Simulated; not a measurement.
# P_Br (−2) in a 64-atom cell of KBr (Fm-3m), part 2 of 2

One charge state (−2) of a substitutional impurity in KBr (Fm-3m), run in a cell of 64 host atoms with 1 Br taken out and 1 P put in.

Plane-wave PAW DFT, PBE; relaxation and single points of a defect supercell at fixed charge in a uniform background.

So far: The starting structure; Relaxing the atoms, PBE.

## Step 2: Relaxing the atoms, PBE (continued)

Level of this step: plane-wave PAW DFT, PBE; relaxation of all atoms of a defect supercell at fixed charge in a uniform background; PAW set soft_1.

Relaxation path:

| step | energy less that of the first step (eV) | largest force component (eV/Å) |
| --- | --- | --- |
| 1 | 0.0000 | 0.3777 |
| 2 | -0.3023 | 0.1018 |
| 3 | -0.3294 | 0.0165 |
| 4 | -0.3307 | 0.0076 |

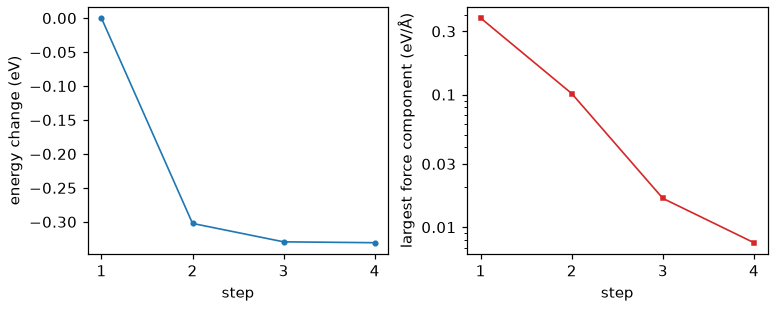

Energy and largest force along the relaxation.

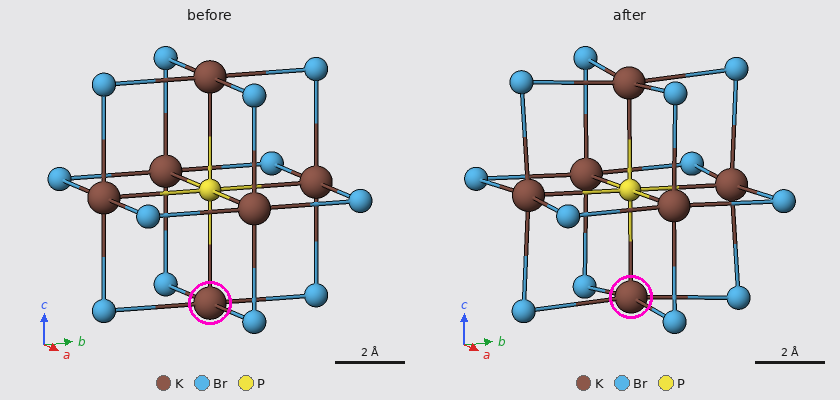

Before and after: the atoms that start within 5 Å of the centre. K19, which moves most, is ringed if it is among them.

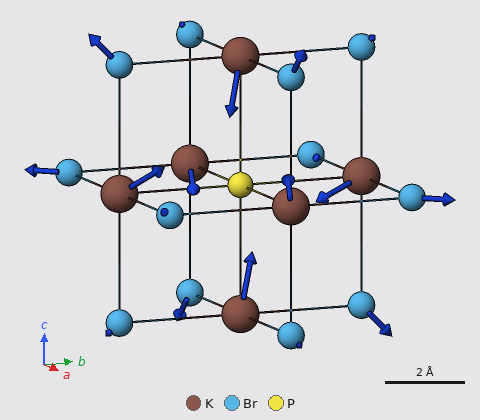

Displacements in the relaxation from the typed sites near the centre, exaggerated, the mean shift taken out; the longest in the cell stands for 0.18 Å.

The atoms that moved most (Å, from the sites as typed, ahead of the random displacement, the mean shift of all atoms taken out):

| atom | dx | dy | dz | length |
| --- | --- | --- | --- | --- |
| K19 | -0.057 | 0.058 | 0.159 | 0.178 |
| K57 | -0.157 | 0.056 | 0.057 | 0.176 |
| K27 | 0.057 | -0.055 | -0.156 | 0.175 |
| K25 | 0.154 | -0.052 | -0.056 | 0.172 |
| K12 | -0.052 | 0.153 | 0.055 | 0.170 |
| K28 | 0.051 | -0.154 | -0.052 | 0.170 |
| Br21 | -0.092 | -0.001 | -0.094 | 0.131 |
| Br14 | -0.091 | -0.092 | -0.001 | 0.130 |

The largest force component ends at 0.0076 eV/Å, within the tolerance of 0.008 eV/Å. The energy fell by 0.33 eV, counted from the randomly displaced start.

Neighbours of P31 at the end:

| atom | distance (Å) |
| --- | --- |
| K19 | 3.193 |
| K57 | 3.195 |
| K27 | 3.195 |
| K25 | 3.196 |
| K12 | 3.197 |
| K28 | 3.199 |
| Br29 | 4.759 |
| Br53 | 4.759 |
| Br30 | 4.763 |
| Br32 | 4.765 |
| Br8 | 4.765 |
| Br46 | 4.765 |

## Step 3: Single point on the relaxed structure

This run also reports how far each state near the gap is spread, and the spin density at the nuclei.

Input file qm2_M2.point/input.yaml:

```yaml
crystal:
  checkpoint: "../qm2_M2.relax_smeared.run"
  host: checkpoint
total_charge: -2
basis:
  ecutwfc: 420
  xc_grid: 2
hamiltonian:
  xc: pbe
  pseudopotentials: { kind: paw, paw: { folder: soft_1 } }
kpoints:
  mp_grid: { grid: [1, 1, 1] }
magnetization:
  spin_polarized: true
  initial_magnetization: 2
  spin_locking: { lock_magnetization: hard }
scf:
  occupations: { method: fermi_dirac, width: 0.01 }
  max_iter: 100
output:
  forces: true
  eigenvalues: true
  charged_corrections:
    epsilon: 2.5
    static_epsilon: 5.66
    defect_position: [0.25, 0.5, 0.5]
  eigenstates: { localisation: true }
  populations: true
  efg: {}
  band_densities: [{ bands: [v1, v1] }, { bands: [c1, c1] }]
  write_density: true
  write_potential: true
  volumetric_format: npy
  elf: true
checkpoint:
  read: "../qm2_M2.relax_smeared.run"
  write: "../qm2_M2.point.run"
  compress: false
  write_wavefunctions: false
  write_every: 100000
```

Run with:

```bash
$ dft run input.yaml --threads 4 --pin off --max-ram 7536MiB --backend cpu --events-out ev --progress --plain --runs-dir out
```

Numbers of over 12 decimals in the logs are rounded to 6 here.

The log of the run:

```text
[...]
crystal.checkpoint: the structure is that of <dir>, a `relax` run, at its step 4: its result, under pbe at a charge of -2 e; 64 atoms read, 0 with a starting moment; crystal.structure_sha256 for this input is
[...]
Crystal: 64 atoms, lattice volume = 2407.021 Å³
Basis set: ecut = 420 eV, 47089 PW (Γ), exchange–correlation on 180×180×180 points (8 copies of the dense FFT grid, shifted against one another)
Bands: 321, of which v1, the nominal top of the filled ones, is band 256 counted from 1 (255 counted from 0)
Symmetry: 1 space group operations
[...]
k-points: 1
[...]
Stability of the state it starts from, as read at its close in the collinear treatment: not read negative (Ritz values of 1 − χ₀K, real part plus size of imaginary part, from 0.18 to 0.29, by its mixing steps under no symmetry); [...]
Starting moments: Σ|m| = 2 μB on 64 of 64 sites; this step starts from the density that it was given
[...]
SCF iter   1: F=—  HF=-136343.275748 eV  |F-HF|=—  |Δ(HF+E_count)|=         —  Δρ=8.06e-8 (↑6.49e-8 ↓8.06e-8)  dr2=6.48e-10  dr2_m=2.36e-11  M=2.000 μB ∫|m|=2.090 μB  β_m=0.30  ethr=1.00e-12  ⟨swp⟩=7.0  Hψ=1685  notcnv=0
[...]
SCF iter   2: F=-136343.275748 eV  HF=-136343.275748 eV  |F-HF|=5.53e-10  |Δ(HF+E_count)|=  4.07e-10  Δρ=6.61e-8 (↑4.78e-8 ↓6.61e-8)  dr2=3.91e-10  dr2_m=1.98e-11  M=2.000 μB ∫|m|=2.090 μB  ethr=1.00e-12  ⟨swp⟩=6.0  Hψ=2358  notcnv=0
SCF 1 converged in 2 iterations: F = -136343.275748 eV  dr2 = 3.91e-10
[...]
SCF converged after 2 iterations
[...]
Magnetization: 2.0000 μB (257.0000 up, 255.0000 down)
Absolute magnetization: 2.0931 μB (∫|ρ↑−ρ↓|, with the PAW one-centre terms)
[...]
Per-site moments (μB) at R_I (Å): [(0.00577209, 1.377223), (0.0052144, 1.373876), (0.00464988, 1.356789), [... 61 left out ...]
Free energy (F): -136343.275748 eV
[...]
Internal energy: -136343.275748 eV  (E = F + TS)
E sigma→0 (E₀):  -136343.275748 eV
Fermi energy:    4.638084 (↑ 5.700396, ↓ 4.076650) eV
[...]
--- Forces (eV/Å), atoms counted from 1 ---
  atom   1  K      0.00245386    -0.00191784     0.00034682
  atom   2  K     -0.00236478    -0.00439219    -0.00278290
  [... 9 atoms left out ...]
  atom  12  K     -0.00264260    -0.00115754    -0.00023397
  [... 6 atoms left out ...]
  atom  19  K      0.00024563    -0.00441591    -0.00763605
  [... 5 atoms left out ...]
  atom  25  K     -0.00123967    -0.00292259    -0.00023107
  [... 1 atom left out ...]
  atom  27  K     -0.00098111     0.00007722     0.00280472
  atom  28  K      0.00309595     0.00059361    -0.00270159
  atom  29  Br    -0.00033988    -0.00015785     0.00032950
  atom  30  Br    -0.00196085    -0.00023431     0.00023784
  atom  31  P     -0.00006286     0.00228480     0.00207755
  atom  32  Br    -0.00209121    -0.00079788    -0.00078108
  [... 24 atoms left out ...]
  atom  57  K      0.00480419    -0.00242772    -0.00054951
  [... 7 atoms left out ...]
  max |Σ_I F_I| component: 9.93e-6 eV/Å
--- PAW observables at the nuclei: V_zz in 10²¹ V/m², potentials from the cell's mean, atoms counted from 1 ---
  [... 22 lines on atoms farther from the defect left out ...]
  atom  12  K  V_zz =    -1.565821   η = 0.2039   by run symmetry: allowed
            electrostatic potential = -2062.593260 V   contact ρ = 35087.477879 e/Å³   contact ρ_s (e/Å³): all electrons +0.368263, valence +0.366811
  [... 12 lines on atoms farther from the defect left out ...]
  atom  19  K  V_zz =    -1.523628   η = 0.2077   by run symmetry: allowed
[...]
atom  25  K  V_zz =    -1.550033   η = 0.2022   by run symmetry: allowed
[...]
atom  27  K  V_zz =    -1.538233   η = 0.2040   by run symmetry: allowed
[...]
atom  28  K  V_zz =    -1.553624   η = 0.2052   by run symmetry: allowed
[...]
atom  29  Br V_zz =    +0.679197   η = 0.2402   by run symmetry: allowed
[...]
atom  30  Br V_zz =    +0.697006   η = 0.2934   by run symmetry: allowed
[...]
atom  31  P  V_zz =   +18.368538   η = 0.0010   by run symmetry: allowed
[...]
atom  32  Br V_zz =    +0.691552   η = 0.2611   by run symmetry: allowed
[...]
atom  57  K  V_zz =    -1.528096   η = 0.2075   by run symmetry: allowed
[...]
--- Charged-cell corrections in eV (Makov–Payne, q = -2.000 e, ε = 2.500 of the electrons, 5.660 with the ions) ---
[...]
E_corr1          = +2.438859  (monopole, q²α_M/2εL)
  F Makov-Payne    = n/a  (the rows are of the electrons' constant alone; dft place-levels tells what screens the charge)
[...]
--- Band table (eV) ---
[...]
--- Löwdin populations: 64 sites ---
  site symbol       q [e]    m [muB]
     0      K      8.2967     0.0298
     1      K      8.2923     0.0270
  [... 9 atoms left out ...]
    11      K      8.3086     0.0210
  [... 6 atoms left out ...]
    18      K      8.3078     0.0216
  [... 5 atoms left out ...]
    24      K      8.3081     0.0215
  [... 1 atom left out ...]
    26      K      8.3079     0.0216
    27      K      8.3086     0.0211
    28     Br      7.6910     0.0072
    29     Br      7.6910     0.0071
    30      P      6.2424     0.9435
    31     Br      7.6910     0.0072
  [... 24 atoms left out ...]
    56      K      8.3081     0.0215
  [... 7 atoms left out ...]
  spilling = 0.003481 (of n_electrons = 512.000000)
--- Band densities, each state counted as filled ---
  window                                       electrons  max residual (eV)  cut levels
  bands: [v1, v1]                    1.000000 + 1.000000             5.6e-6           1
  bands: [c1, c1]                    1.000000 + 1.000000             3.3e-6           0
```

Run time: 32 s. Hardware: 4 threads of Arm Neoverse V2, shared host; peak memory 3.8 GiB; 2.1 min of CPU time.

States next to the filling edge at the first k-point, on the run's own zero (eigenstates.tsv). The participation number counts the atoms that a state is spread over, of 64; bands count from 0.

| spin | band | energy (eV) | occupation | participation | largest share on | share |
| --- | --- | --- | --- | --- | --- | --- |
| down | 249 | 0.593 | 1.00 | 19.8 | Br23 | 0.09 |
| down | 250 | 0.694 | 1.00 | 28.5 | Br23 | 0.06 |
| down | 251 | 0.700 | 1.00 | 28.5 | Br15 | 0.07 |
| down | 252 | 0.700 | 1.00 | 28.5 | Br23 | 0.07 |
| down | 253 | 3.869 | 1.00 | 1.8 | P31 | 0.73 |
| down | 254 | 3.870 | 1.00 | 1.8 | P31 | 0.74 |
| down | 255 | 4.277 | 0.00 | 1.9 | P31 | 0.72 |
| down | 256 | 5.024 | 0.00 | 62.2 | K33 | 0.02 |
| down | 257 | 6.436 | 0.00 | 37.8 | Br55 | 0.05 |
| down | 258 | 6.436 | 0.00 | 37.8 | Br47 | 0.05 |
| down | 259 | 6.446 | 0.00 | 36.4 | K18 | 0.06 |
| up | 251 | 0.695 | 1.00 | 28.6 | Br15 | 0.07 |
| up | 252 | 0.695 | 1.00 | 28.6 | Br23 | 0.07 |
| up | 253 | 2.816 | 1.00 | 1.6 | P31 | 0.79 |
| up | 254 | 3.647 | 1.00 | 1.8 | P31 | 0.75 |
| up | 255 | 3.648 | 1.00 | 1.8 | P31 | 0.75 |
| up | 256 | 4.999 | 1.00 | 62.3 | K33 | 0.02 |
| up | 257 | 6.415 | 0.00 | 38.6 | K11 | 0.05 |
| up | 258 | 6.416 | 0.00 | 38.4 | K20 | 0.05 |
| up | 259 | 6.416 | 0.00 | 36.6 | K26 | 0.07 |
| up | 260 | 6.423 | 0.00 | 36.4 | K18 | 0.06 |
| up | 261 | 6.424 | 0.00 | 36.7 | K10 | 0.07 |

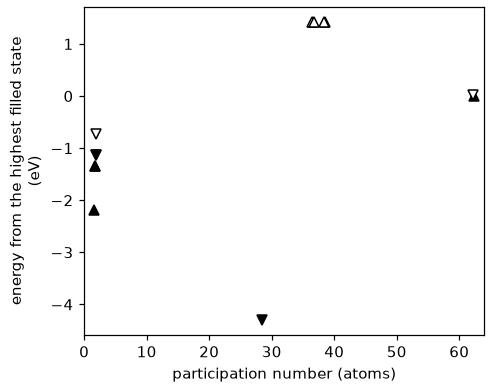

States next to the filling edge at the first k-point: energy against spread. Filled marks are occupied, open marks empty; triangles up and down are the spins.

Under PBE at the zone centre alone, the highest filled state is spin up, spread over 62 of 64 atoms, and the lowest empty one, 0.72 eV below it, is spin down, spread over 2 of 64 atoms.

Valence electrons by atom (Löwdin), nearest atoms first, with the excess over far atoms of the same element, which can also hold differences between inequivalent host sites (the log counts sites from 0):

| atom | distance from the centre (Å) | electrons | excess |
| --- | --- | --- | --- |
| P31 | 0.01 | 6.242 | - |
| K27 | 3.19 | 8.308 | 0.012 |
| K25 | 3.19 | 8.308 | 0.013 |
| K19 | 3.20 | 8.308 | 0.012 |
| K28 | 3.20 | 8.309 | 0.013 |
| K57 | 3.20 | 8.308 | 0.013 |
| K12 | 3.20 | 8.309 | 0.013 |
| Br29 | 4.75 | 7.691 | -0.002 |

The largest moments in the atoms' spheres: P31 0.62, K19 0.01, K27 0.01, K25 0.01, K57 0.01, K28 0.01 μB.

Contact couplings A = (2/3) μ0 ge μB gN μN ρs / (2S h), for each element's most abundant magnetic isotope:

| atom | isotope | distance from the centre (Å) | contact spin density (e/Å³) | A (MHz) |
| --- | --- | --- | --- | --- |
| Br39 | 79Br | 11.60 | 1.21 | 100.7 |
| Br56 | 79Br | 8.22 | 1.09 | 90.8 |
| Br54 | 79Br | 8.22 | 1.09 | 90.8 |
| Br5 | 79Br | 8.22 | 1.09 | 90.8 |
| Br45 | 79Br | 8.22 | 1.09 | 90.8 |
| Br48 | 79Br | 8.21 | 1.09 | 90.7 |
| Br6 | 79Br | 8.21 | 1.09 | 90.7 |
| Br37 | 79Br | 8.20 | 1.09 | 90.5 |
| Br40 | 79Br | 8.20 | 1.09 | 90.4 |
| Br22 | 79Br | 8.19 | 1.09 | 90.4 |

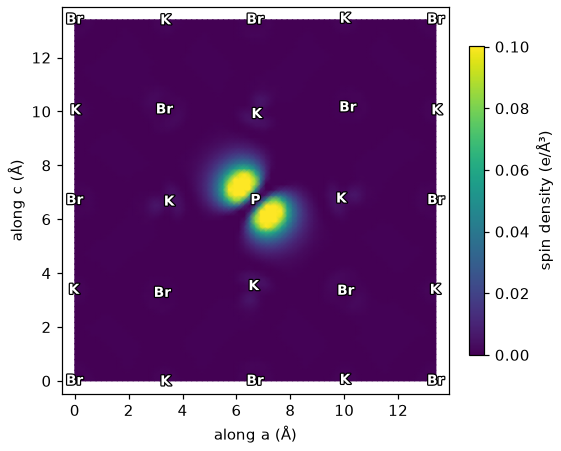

Spin density in the ac plane at fractional y = 0.500, through the centre, with atoms of K and Br and P within 0.45 Å of it.

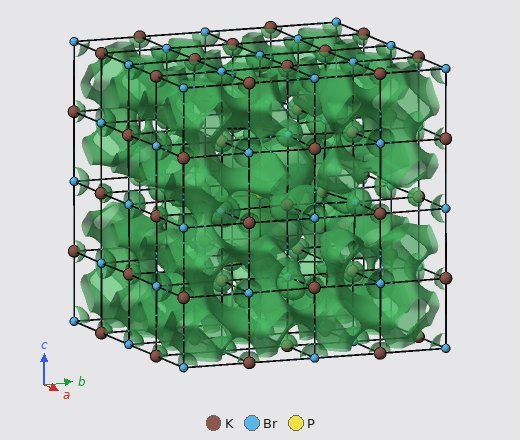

Surface of spin density = 6.1e-4 e/Å³, which holds about 70 % of the integral of its size.

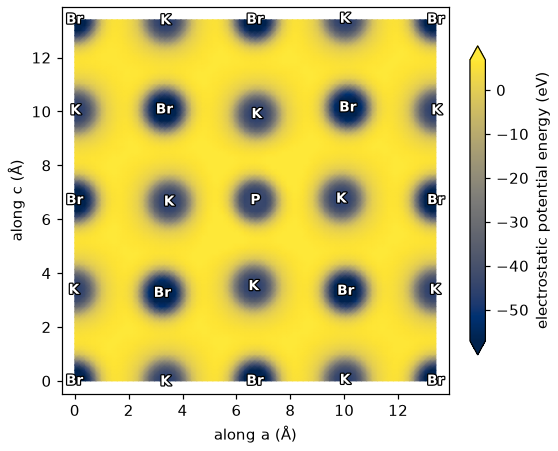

Electrostatic potential energy in the ac plane at fractional y = 0.500, through the centre, with atoms of K and Br and P within 0.45 Å of it. With pseudopotentials it is smooth inside the atoms' cores, unlike the true potential.

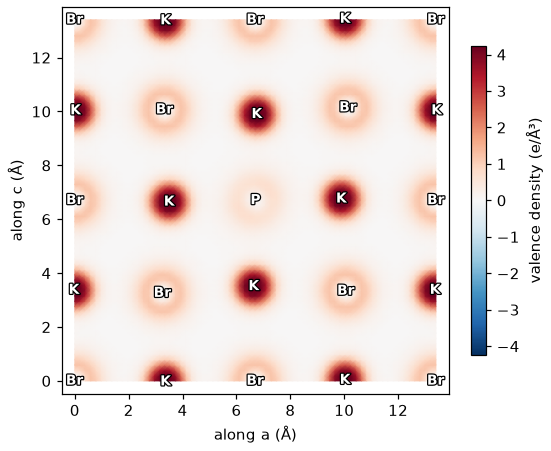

Valence density in the ac plane at fractional y = 0.500, through the centre, with atoms of K and Br and P within 0.45 Å of it. It is the smooth field of the valence electrons, not physical close to the nuclei.

From the caveats of place-levels on the PBE run of this state at the zone centre alone, each cut to its opening words:

- charge −2 (2 μB): it parts from the run that its charge is read beside by 2 carriers, of which the mean alone is read, by the spins about the atoms: that is narrow, but one of [...]
- charge −2 (2 μB): its only k-point is the zone centre, where a defect's energies can be off by tenths of an eV or more
- charge −2 (2 μB): its alignment with the host at atomic sites is doubtful: the mean over the far sites moves by -0.0551 eV from their farther parts to their nearer, more than [...]
- charge −2 (2 μB): its moments are held at its close (magnetization.spin_locking), by a field of 0.361 eV a Bohr magneton, and its energy and levels are of the state that this [...]

## Step 4: What came out

| Quantity | Value |
| --- | --- |
| charge | −2 |
| total moment | 2.00 μB, locked in the input |
| energy over the lowest state of this charge, uncorrected | 0.53 eV |
| energy gained in the first finished relaxation of this state as set up | 0.33 eV, from the randomly displaced start |
| largest displacement from the ideal sites | 0.18 Å |
| neighbours of P31 | K 3.19, K 3.20, K 3.20, K 3.20, K 3.20, K 3.20 Å |
| move of P31 off its site | 0.00 Å |
| highest filled state at the first k-point | spin up, spread over 62 of 64 atoms |
| lowest empty state at the first k-point | 0.72 eV below it, spin down, spread over 2 of 64 atoms |
| largest contact hyperfine coupling | 101 MHz (79Br, Br39) |

What this shows: At charge −2 the cell relaxes by 0.33 eV from its start (a figure that depends in part on that start) in its first finished relaxation; after the last one (PBE) atoms stand up to 0.18 Å from the ideal sites; at the first k-point the highest filled state is spread over 62 of 64 atoms and the lowest empty one lies 0.72 eV below it. place-levels (PBE) holds charge −2 at 0 μB (lowest) and 2 μB (0.39 eV over the lowest). Another run of this charge, with another spin or start, lies 0.53 eV lower under PBE at the zone centre alone, so this is not the ground state. The energy fell by 0.331 eV from the randomly displaced start; against the sites as typed, K19 ends farthest off, by 0.18 Å, once the mean shift is taken out. Limits: sampling at the zone centre alone can move energies of charged and open-shell states by tenths of an eV or more in cells of this size; PBE makes the gap too small and tends to spread out bound carriers.

[Logs are printed without paths, hosts, clocks, repeated set-up lines and the standing remarks that a program may print on its own settings, such as how far it seeks lower states.]

[Hosts, paths, dates, database ids (printed as entryN), source tags and the programs' standing remarks are cut or masked in the printed files.]

[A defect's name tells the site on which it was built; relaxed atoms can leave that site.]

[For some hosts the program warned that the k-mesh of the response run may be too coarse for force constants and the static dielectric constant; such warnings are not shown here.]
